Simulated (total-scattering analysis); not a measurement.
# Neighbours and bond angles in liquid Ge

The sample is liquid Ge at 2200 K, 600 atoms in a periodic box. The method: classical molecular dynamics, Tersoff potential (Tersoff, Phys. Rev. B 39, 5566 (1989)). The density is 5.40 g/cm³ at fixed volume. All curves are averages over 8.4 ps. How it was made: 600 atoms placed at random at 5.4 g/cm³, melted at 3200 K for 8 ps, cooled at 100 K/ps.

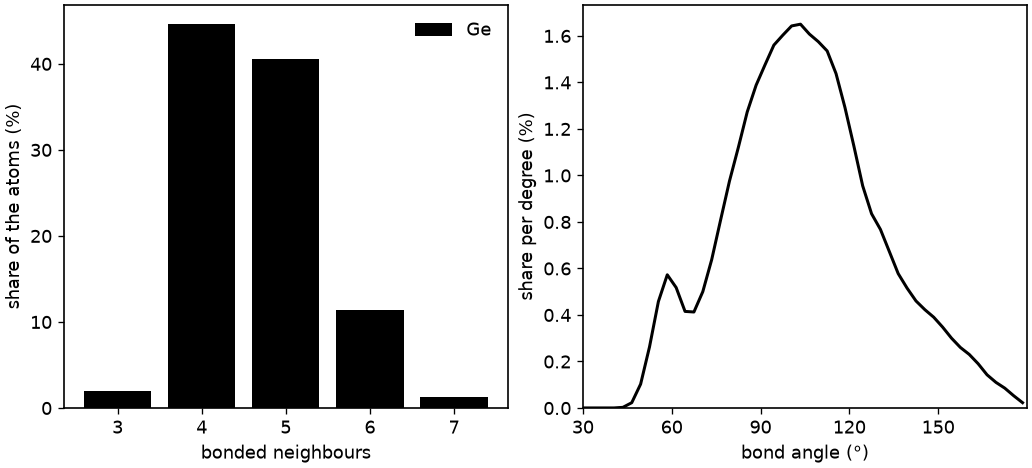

Two atoms count as bonded up to 3.02 Å for Ge–Ge, the first minimum of their pair function. 45 % of the Ge atoms have four neighbours (4.65 on average). The angles between two bonds at an atom cluster around 59° and 102°. An angle near 60° belongs to three atoms that are all neighbours of one another, as in dense packings.

Values given without a source come from calculations.

Run time: 75 s on 1 thread of Intel Xeon 6975P-C (Granite Rapids), shared host (LAMMPS, dynamics of 77101 steps in all, Ge, 600 atoms).
